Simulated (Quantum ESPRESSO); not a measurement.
# N K ELNES/XANES of Sc3InN (Pm-3m) from DFT, part 2 of 4

Aim: the near-edge shape at the N K edge of Sc3InN (Pm-3m), and what the core hole does to it.

Quantum ESPRESSO 7.5; X-ray absorption near-edge structure, plane-wave PAW PBEsol, one-electron final states by a Lanczos continued fraction.

So far. Step 2 (The field without a hole): The mesh shows no gap, so the system is treated as a metal and the core electron is put at the Fermi level (neutral cell). Step 3 (Spectrum without a core hole, N atom 5): Main maxima below 24 eV (height): 1.2 eV (1.22), 3.2 eV (1.56), 4.0 eV (1.62), 5.2 eV (1.65), 7.5 eV (1.65) and 12.0 eV (1.30).

### 6. The atom with a core hole

Level of this step: all-electron atom with a core hole and its PAW potential, PBEsol, scalar-relativistic (Quantum ESPRESSO).

The final state has one core electron fewer, so a PAW data set is made for an atom with that hole.

File N.pbesol-n-kjpaw-1sch.ld1.in:

```
&input
   title='N', zed=7., rel=1, iswitch=3, dft='PBESOL',
   config='1s1 2s2 2p4'
/
&inputp
   file_pseudopw='N.pbesol-n-kjpaw-1sch.UPF', author='',
   lpaw=.true.,
   pseudotype=3,
   lloc=-1,
   rcloc=1.2,
   which_augfun='PSQ',
   rmatch_augfun_nc=.true.,
   nlcc=.true.,
   new_core_ps=.true.,
   rcore=0.7,
   tm=.true.,
   zval=6,
   lgipaw_reconstruction=.true., use_paw_as_gipaw=.true.
/
4
2S  1  0  2.00  0.00  1.00  1.30  0.0
2S  1  0  0.00  2.00  1.00  1.30  0.0
2P  2  1  4.00  0.00  0.90  1.35  0.0
2P  2  1  0.00  0.05  0.90  1.35  0.0
```

On the command line:

```bash
> ld1.x < N.pbesol-n-kjpaw-1sch.ld1.in > N.pbesol-n-kjpaw-1sch.ld1.out
```

The program printed:

```text
     [... banner and references ...]
PAW data will be used for GIPAW calculation
     --------------------------- All-electron run ----------------------------

     N
     scalar relativistic calculation

     atomic number is  7.00
     dft =PBESOL   lsd =0 sic =0 latt =0  beta=0.20 tr2=1.0E-14
     Exchange-correlation= PBESOL
                           (   1   4  10   8   0   0   0)
     mesh =1085 r(mesh) =  99.89202 a.u. xmin = -7.00 dx = 0.01250
     1 Ry =  13.60569312 eV, c = 137.03599908

     n l     nl                  e(Ry)          e(Ha)          e(eV)
     1 0     1S 1( 1.00)       -32.0297       -16.0148      -435.7861
     2 0     2S 1( 2.00)        -1.5392        -0.7696       -20.9421
     2 1     2P 1( 4.00)        -0.6977        -0.3489        -9.4928

     final scf error:  9.0E-15 reached in  33 iterations

     Etot =     -78.971841 Ry,     -39.485920 Ha,   -1074.466628 eV

     Ekin =      78.641740 Ry,      39.320870 Ha,    1069.975377 eV
     Encl =    -191.623676 Ry,     -95.811838 Ha,   -2607.172935 eV
     Eh   =      44.072179 Ry,      22.036089 Ha,     599.632538 eV
     Exc  =     -10.062083 Ry,      -5.031041 Ha,    -136.901608 eV

     normalization and overlap integrals

     s(1S/1S) =  1.000000  <r> =   0.2207  <r2> =    0.0655  r(max) =   0.1447
     s(1S/2S) = -0.000185
     s(2S/2S) =  1.000000  <r> =   1.2197  <r2> =    1.8101  r(max) =   0.9315
     s(2P/2P) =  1.000000  <r> =   1.2536  <r2> =    2.0792  r(max) =   0.8221

     ------------------------ End of All-electron run ------------------------

     --------------------- Generating PAW atomic setup --------------------

      Generating local potential from pseudized AE potential:
      Matching radius rcloc =   1.2000

[...]
(   1   4  10   8   0   0   0)
     mesh =1085 r(mesh) =  99.89202 a.u. xmin = -7.00 dx = 0.01250
     1 Ry =  13.60569312 eV, c = 137.03599908

     n l     nl                  e(Ry)          e(Ha)          e(eV)
[...]
final scf error:  9.0E-15 reached in  33 iterations

     Etot =     -78.971841 Ry,     -39.485920 Ha,   -1074.466628 eV

     Ekin =      78.641740 Ry,      39.320870 Ha,    1069.975377 eV
     Encl =    -191.623676 Ry,     -95.811838 Ha,   -2607.172935 eV
     Eh   =      44.072179 Ry,      22.036089 Ha,     599.632538 eV
     Exc  =     -10.062083 Ry,      -5.031041 Ha,    -136.901608 eV

     normalization and overlap integrals

     s(1S/1S) =  1.000000  <r> =   0.2207  <r2> =    0.0655  r(max) =   0.1447
     s(1S/2S) = -0.000185
     s(2S/2S) =  1.000000  <r> =   1.2197  <r2> =    1.8101  r(max) =   0.9315
     s(2P/2P) =  1.000000  <r> =   1.2536  <r2> =    2.0792  r(max) =   0.8221

     ------------------------ End of All-electron run ------------------------

     ---------------------- Testing the pseudopotential ----------------------

     N
     scalar relativistic calculation

     atomic number is  7.00   valence charge is  6.00
     dft = SLA  PW   PSX  PSC   lsd =0 sic =0 latt =0  beta=0.20 tr2=1.0E-14
     mesh =1085 r(mesh) =  99.89202 xmin = -7.00 dx = 0.01250

     n l     nl             e AE (Ry)        e PS (Ry)    De AE-PS (Ry)
     1 0     2S   1( 2.00)       -1.53922       -1.53922        0.00001
     2 1     2P   1( 4.00)       -0.69771       -0.69771        0.00001

     eps = 5.5E-15  iter =  4

     Etot =     -78.971841 Ry,     -39.485920 Ha,   -1074.466628 eV
     Etotps =   -34.237160 Ry,     -17.118580 Ha,    -465.820288 eV

     Ekin =      31.556630 Ry,      15.778315 Ha,     429.349818 eV
     Encl =     -82.564610 Ry,     -41.282305 Ha,   -1123.348749 eV
     Ehrt =      26.832899 Ry,      13.416450 Ha,     365.080195 eV
     Ecxc =     -10.062078 Ry,      -5.031039 Ha,    -136.901552 eV
     (Ecc =      -0.154364 Ry,      -0.077182 Ha,      -2.100230 eV)

     ---------------------- End of pseudopotential test ----------------------
```

Elapsed: 0.66 s, on 1 MPI rank of Arm Neoverse V2, shared host; peak memory 0.12 GiB.

Removing the core electron and adding it to the valence shell costs the free atom 401.5 eV.

### 7. Supercell with XCH, N atom 5

The holes are 6.3 Å apart. The excited electron is kept in the cell, where it fills the lowest empty states and screens the hole.

File scf.in:

```
&control
   calculation='scf', prefix='x', pseudo_dir='../pp', outdir='tmp', tprnfor=.true.
/
&system
   ibrav=0, nat=10, ntyp=4, nbnd=64
   ecutwfc=50, ecutrho=450
   occupations='smearing', smearing='mv', degauss=0.015
/
&electrons
   conv_thr=1.0e-07, electron_maxstep=120
   mixing_beta=0.5
/
ATOMIC_SPECIES
In 1.0 In.pbesol-dn-kjpaw.UPF
Sc 1.0 Sc.pbesol-spn-kjpaw.UPF
N0 1.0 N.pbesol-n-kjpaw-1sch.UPF
N 1.0 N.pbesol-n-kjpaw.UPF
CELL_PARAMETERS angstrom
  4.44820000 0.00000000 4.44820000
  0.00000000 4.44820000 4.44820000
  0.00000000 -4.44820000 4.44820000
ATOMIC_POSITIONS crystal
In   0.00000000 0.00000000 0.00000000
In   0.00000000 0.50000000 0.50000000
Sc   0.50000000 0.00000000 0.00000000
Sc   0.50000000 0.50000000 0.50000000
Sc   0.00000000 0.50000000 0.00000000
Sc   0.00000000 0.00000000 0.50000000
Sc   0.50000000 0.00000000 0.50000000
Sc   0.50000000 0.50000000 0.00000000
N0   0.50000000 0.25000000 0.75000000
N    0.50000000 0.75000000 0.25000000
K_POINTS automatic
6 6 6 0 0 0
```

On the command line:

```bash
> OMP_NUM_THREADS=1 mpirun --oversubscribe --bind-to none -np 4 pw.x -nk 4 -in scf.in > scf.out
```

The program printed:

```text
     [... banner and references ...]
[banner, memory and clock lines left out]
using ibrav=0 with symmetry is DISCOURAGED, use correct ibrav instead

     G-vector sticks info

     bravais-lattice index     =            0
     lattice parameter (alat)  =      11.8877  a.u.
     unit-cell volume          =    1187.8990 (a.u.)^3
     number of atoms/cell      =           10
     number of atomic types    =            4
     number of electrons       =       103.00
     number of Kohn-Sham states=           64
     kinetic-energy cutoff     =      50.0000  Ry
     charge density cutoff     =     450.0000  Ry
     scf convergence threshold =      1.0E-07
     mixing beta               =       0.5000
     number of iterations used =            8  plain     mixing
     Exchange-correlation= SLA  PW   PSX  PSC
                           (   1   4  10   8   0   0   0)

     celldm(1)=  11.887709  celldm(2)=   0.000000  celldm(3)=   0.000000
     celldm(4)=   0.000000  celldm(5)=   0.000000  celldm(6)=   0.000000

     crystal axes: (cart. coord. in units of alat)
               a(1) = (   0.707107   0.000000   0.707107 )
               a(2) = (   0.000000   0.707107   0.707107 )
               a(3) = (   0.000000  -0.707107   0.707107 )

     reciprocal axes: (cart. coord. in units 2 pi/alat)
               b(1) = (  1.414214  0.000000 -0.000000 )
               b(2) = ( -0.707107  0.707107  0.707107 )
               b(3) = ( -0.707107 -0.707107  0.707107 )

     PseudoPot. #1 for In:     Pseudo is Projector augmented-wave + core cor, Zval = 13.0

     PseudoPot. #2 for Sc:     Pseudo is Projector augmented-wave + core cor, Zval = 11.0

[...]
iteration # 13     ecut=    50.00 Ry     beta= 0.50
     Davidson diagonalization with overlap
     ethr =  1.95E-09,  avg # of iterations =  8.0

     End of self-consistent calculation

          k = 0.0000 0.0000 0.0000 (  7119 PWs)   bands (ev):

   -37.1755 -37.1043 -37.1043 -37.1043 -37.0702 -37.0702 -16.4559 -16.1158
   -16.1158 -16.1158 -16.0462 -16.0462 -16.0462 -15.8300 -15.8300 -15.8300
   -15.6998 -15.6998 -15.6998 -15.6979 -15.6979 -15.6979 -15.6927 -15.6927
[...]
11.2817  11.5600  11.5600  11.5600  12.5678  12.5678  12.5678  13.3677
    13.3677  13.3678  13.4158  13.4159  13.4159  14.4752  14.4752  14.4753

     [... bands of 15 further k-points ...]

     the Fermi energy is    12.3297 ev

!    total energy              =   -1805.06543001 Ry
     total all-electron energy =    -32865.715309 Ry
     estimated scf accuracy    <       0.00000005 Ry
     smearing contrib. (-TS)   =      -0.00078491 Ry
     internal energy E=F+TS    =   -1805.06464510 Ry

     The total energy is F=E-TS. E is the sum of the following terms:
     one-electron contribution =    -243.69435574 Ry
     hartree contribution      =     180.28885225 Ry
     xc contribution           =    -208.88165617 Ry
     ewald contribution        =    -634.77514680 Ry
     one-center paw contrib.   =    -898.00233865 Ry

     convergence has been achieved in  13 iterations

     Forces acting on atoms (cartesian axes, Ry/au):

     atom    1 type  1   force =    -0.00000000   -0.00000000    0.00000000
     atom    2 type  1   force =     0.00000000    0.00000000   -0.00000000
     atom    3 type  2   force =    -0.00000000   -0.01660965    0.00000000
[...]
atom    9 type  3   force =     0.00000000    0.00000000   -0.00000000
     atom   10 type  4   force =    -0.00000000   -0.00000000   -0.00000000

     Total force =     0.040685     Total SCF correction =     0.000809

     XML data file, charge density, pseudopotentials, collected wavefunctions
```

Run time: 95 s. Hardware: 4 MPI ranks; peak memory 0.36 GiB; 6.3 min of CPU time.

Energy with the hole: -447160.837 eV, cores included.

### 8. Spectrum with XCH, N atom 5

The Lanczos recursion gives the spectrum without computing empty bands; each polarisation needs a run of its own on the full k mesh. xe0 is set between filled and empty states, and states below it are cut, here at the Fermi level, which holds the excited electron. The file of filecore holds the core orbital, taken from the hole-free data set.

File xspectra.in:

```
&input_xspectra
   calculation='xanes_dipole', edge='K'
   prefix='x', outdir='tmp', xiabs=3, xe0=12.3297
   xonly_plot=.false., x_save_file='xanes.sav'
   xniter=3000, xcheck_conv=20, xerror=0.005
   xcoordcrys=.false., xepsilon(1)=1, xepsilon(2)=0, xepsilon(3)=0
/
&plot
   xnepoint=413, xemin=-10, xemax=45, terminator=.true., cut_occ_states=.true.
   xgamma=0.4
/
&pseudos
   filecore='../N.wfc'
/
&cut_occ
   cut_desmooth=0.1, cut_stepl=0.05, cut_stepu=0.05, cut_ierror=1e-5
/
7 7 7 0 0 0
```

On the command line:

```bash
> OMP_NUM_THREADS=1 mpirun --oversubscribe --bind-to none -np 4 xspectra.x -nk 4 -in xspectra.in > xspectra.out
```

The program printed:

```text
     [... banner and references ...]
Reading input_file

     calculation: xanes_dipole

     xepsilon  [cartesian coordinates]:   1.000000   0.000000   0.000000

     xonly_plot: FALSE
        => complete calculation: Lanczos + spectrum plot

     filecore (core-wavefunction file): ../N.wfc

     main plot parameters:
        cut_occ_states: TRUE
        gamma_mode:  constant
        -> using xgamma [eV]:  0.40
        xemin [eV]: -10.00
        xemax [eV]:  45.00
        xnepoint:  413
        xe0 [eV]:  12.329700 (energy zero read in input file)

     WARNING: variable ef_r is obsolete

                      Reading SCF save directory: x.save

     tmp/x.save/

     Exchange-correlation= PBESOL
                           (   1   4  10   8   0   0   0)

     G-vector sticks info

                           Getting the Fermi energy

     From SCF save directory:
        ehomo [eV]:   12.6691 (highest occupied level)
        elumo [eV]:   12.7062 (lowest occupied level)
        ef    [eV]:   12.6691

     -> ef (in eV) will be written in x_save_file

                           Energy zero of the spectrum

     -> ef will NOT be used as energy zero of the spectrum
       (because xe0 read in input file)

     G-vector sticks info

     bravais-lattice index     =            0
     lattice parameter (alat)  =      11.8877  a.u.
     unit-cell volume          =    1187.8990 (a.u.)^3
     number of atoms/cell      =           10
     number of atomic types    =            4
     number of electrons       =       103.00
     number of Kohn-Sham states=           64
     kinetic-energy cutoff     =      50.0000  Ry
     charge density cutoff     =     450.0000  Ry
     Exchange-correlation= PBESOL
                           (   1   4  10   8   0   0   0)

     celldm(1)=  11.887709  celldm(2)=   0.000000  celldm(3)=   0.000000
     celldm(4)=   0.000000  celldm(5)=   0.000000  celldm(6)=   0.000000

     crystal axes: (cart. coord. in units of alat)
               a(1) = (   0.707107   0.000000   0.707107 )
               a(2) = (   0.000000   0.707107   0.707107 )
               a(3) = (   0.000000  -0.707107   0.707107 )

     reciprocal axes: (cart. coord. in units 2 pi/alat)
               b(1) = (  1.414214  0.000000 -0.000000 )
               b(2) = ( -0.707107  0.707107  0.707107 )
               b(3) = ( -0.707107 -0.707107  0.707107 )

     PseudoPot. #1 for In:     Pseudo is Projector augmented-wave + core cor, Zval = 13.0

     PseudoPot. #2 for Sc:     Pseudo is Projector augmented-wave + core cor, Zval = 11.0

     ../pp/N.pbesol-n-kjpaw-1sch.UPF
     Pseudo is Projector augmented-wave + core cor, Zval =  6.0
     Shape of augmentation charge: PSQ
     Using radial grid of 1085 points,  4 beta functions with:
                l(1) =   0
                l(2) =   0
                l(3) =   1
                l(4) =   1
     Q(r) pseudized with 0 coefficients

     ../pp/N.pbesol-n-kjpaw.UPF
     Pseudo is Projector augmented-wave + core cor, Zval =  5.0
     Shape of augmentation charge: PSQ
     Using radial grid of 1085 points,  4 beta functions with:
                l(1) =   0
                l(2) =   0
                l(3) =   1
                l(4) =   1
     Q(r) pseudized with 0 coefficients

     atomic species   valence    mass     pseudopotential
     In               13.00     1.00000     In( 1.00)
     Sc               11.00     1.00000     Sc( 1.00)
     N0                6.00     1.00000     N ( 1.00)
     N                 5.00     1.00000     N ( 1.00)

     48 Sym. Ops., with inversion, found

   Cartesian axes

     site n.     atom                  positions (alat units)
         1        In     tau(   1) = (   0.0000000   0.0000000   0.0000000  )
         2        In     tau(   2) = (   0.0000000   0.0000000   0.7071068  )
         3        Sc     tau(   3) = (   0.3535534   0.0000000   0.3535534  )
         4        Sc     tau(   4) = (   0.3535534   0.0000000   1.0606602  )
         5        Sc     tau(   5) = (   0.0000000   0.3535534   0.3535534  )
         6        Sc     tau(   6) = (   0.0000000  -0.3535534   0.3535534  )
         7        Sc     tau(   7) = (   0.3535534  -0.3535534   0.7071068  )
         8        Sc     tau(   8) = (   0.3535534   0.3535534   0.7071068  )
         9        N0     tau(   9) = (   0.3535534  -0.3535534   1.0606602  )
        10        N      tau(  10) = (   0.3535534   0.3535534   1.0606602  )

     number of k points=   343  Marzari-Vanderbilt smearing, width (Ry)=  0.0150

     Number of k-points >= 100: set verbosity='high' to print them.

     Dense  grid:   191633 G-vectors     FFT dimensions: (  81,  90,  90)

     Smooth grid:    56833 G-vectors     FFT dimensions: (  54,  54,  54)

     The potential is recalculated from file :
     tmp/x.save/charge-density

     Starting wfcs are   86 atomic wfcs
     Checking if some PAW data can be deallocated...

               Reading core wavefunction file for the absorbing atom

     ../N.wfc successfully read

                              Attributing the PAW radii
                     for the absorbing atom [units: Bohr radius]

        PAW proj 1: r_paw(l= 0)= 1.95  (1.5*r_cut)
        PAW proj 2: r_paw(l= 0)= 1.95  (1.5*r_cut)
        PAW proj 3: r_paw(l= 1)= 2.03  (1.5*r_cut)
        PAW proj 4: r_paw(l= 1)= 2.03  (1.5*r_cut)

        NB: The calculation will not necessary use all these r_paw values.
            - For a edge in the electric-dipole approximation,
              only the r_paw(l=1) values are used.
            - For a K edge in the electric-quadrupole approximation,
              only the r_paw(l=2) values are used.

            - For a L2 or L3 edge in the electric-quadrupole approximation,

              all projectors (s, p and d) are used.

                          Starting XANES calculation
                     in the electric dipole approximation

     Method of calculation based on the Lanczos recursion algorithm
        - STEP 1: Construction of a kpoint-dependent Lanczos basis,
          in which the Hamiltonian is tridiagonal (each 'iter'
          corresponds to the calculation of one more Lanczos vector)
        - STEP 2: Calculation of the cross-section as a continued fraction
          averaged over the k-points.

     ... Begin STEP 1 ...

        Radial transition matrix element(s) used in the calculation of the
        initial vector of the Lanczos basis (|tilde{phi}_abs> normalized)
        | For PAW proj. (l=1) #1: radial matrix element =   0.183497983
        | For PAW proj. (l=1) #2: radial matrix element =   0.221519758

NB: the    86 k-point are not all listed below because npool=  4
        |-------------------------------------------------------------
        ! k-point #     1:  ( 0.0000,  0.0000,  0.0000),  0.0058,   1
        |-------------------------------------------------------------
 okvan= T
        |   Norm of the initial Lanczos vector: 0.14715880E+00
        |   Estimated error at iter     20:   1.00706268
        |   Estimated error at iter     40:   0.68553645
        |   Estimated error at iter     60:   0.38534850
        |   Estimated error at iter     80:   0.12343888
        |   Estimated error at iter    100:   0.16960824
[...]
!   => CONVERGED at iter    160 with error=  0.00044590
        |-------------------------------------------------------------
        ! k-point #     2:  (-0.1010, -0.1010,  0.1010),  0.0058,   1
        |-------------------------------------------------------------
 okvan= T
        |   Norm of the initial Lanczos vector: 0.14715987E+00
[...]
!   => CONVERGED at iter    380 with error=  0.00472525
        |-------------------------------------------------------------
     [... 83 further k-points ...]
        ! k-point #    86:  (-0.4041,  0.4041,  0.6061),  0.0058,   1
        |-------------------------------------------------------------
 okvan= T
        |   Norm of the initial Lanczos vector: 0.14715876E+00
[...]
|   Estimated error at iter    440:   0.00619915
        |   Estimated error at iter    460:   0.00629632
        |   Estimated error at iter    480:   0.00794348
        !   => CONVERGED at iter    500 with error=  0.00450343

     Results of STEP 1 successfully written in x_save_file
     x_save_file name:
     ->  xanes.sav
     x_save_file version:  2

     ... End STEP 1 ...

     ... Begin STEP 2 ...

     The spectrum is calculated using the following parameters:
        xe0 [eV]:   12.3297
        the occupied states are elimintate from the spectrum
        xemin [eV]: -10.00
        xemax [eV]:  45.00
        xnepoint:  413
        constant broadening parameter [eV]:    0.400
        Core level energy [eV]:  -409.9
         (from electron binding energy of neutral atoms in X-ray data booklet)

     Cross-section successfully written in xanes.dat

     ... End STEP 2 ...

                                END JOB XSpectra
```

Elapsed: 6.2 min, on 4 MPI ranks; peak memory 0.27 GiB; 25 min of CPU time.

The N K spectrum, N atom 5, excited-electron core hole (neutral cell) (energy from the energy zero of the input (xe0, at the border of filled and empty states); intensity scaled to a mean of 1 over the first 20 eV; the points at xe0, where the cut of filled states can leave a spike, are interpolated):

```
E (eV)  intensity
  -2.0       0.08
  -0.5       0.26
   1.0       1.44
   2.5       1.70
   4.0       1.46
   5.5       1.52
   7.0       1.45
   8.5       0.74
  10.0       0.76
  11.5       1.15
  13.0       0.64
  14.5       0.40
  16.0       0.61
  17.5       0.76
  19.0       0.55
  20.5       0.98
  22.0       0.77
  23.5       0.72
  25.0       0.78
  26.5       0.86
  28.0       0.82
  29.5       0.57
  31.0       0.78
```

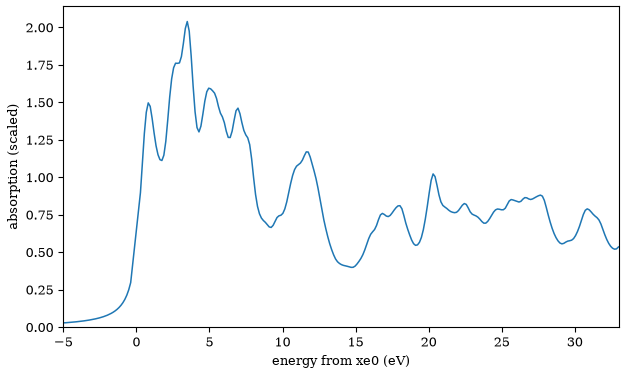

The N K edge, N atom 5, excited-electron core hole (neutral cell): main maxima at 0.8, 3.5 and 5.0 eV.

Main maxima below 24 eV (height): 0.8 eV (1.50), 3.5 eV (2.04), 5.0 eV (1.60), 7.0 eV (1.46), 11.6 eV (1.17) and 20.3 eV (1.02). 

The total-energy difference is 402.43 eV. One term is added: -7.82 eV, since the hole is spin-paired here and a spin-polarised one costs that much less in the free atom (computed apart). The photon energy is then 394.61 eV. The functional leaves an error in such absolute values: in the free atom PBEsol prices this hole 1.8 eV below PBE (computed apart), and PBE is itself good to a few eV.

(Continued in part 3 of 4.)

[Banner, clock and machine lines of the logs are left out without a mark of their own.]

[Logs are printed without paths, hosts, clocks, repeated set-up lines and the standing remarks that a program may print on its own settings, such as how far it seeks lower states.]

[Hosts, paths, dates, database ids (printed as entryN), source tags and the programs' standing remarks are cut or masked in the printed files.]

[Lists of maxima count a maximum above −3 eV only where it reaches 4 % of the highest in the window and stands out from its surroundings by 2 % of it (1.5 % where it reaches 55 %); shoulders and weaker maxima are passed over, and of the rest the first, up to two pre-edge ones and the few strongest are named.]
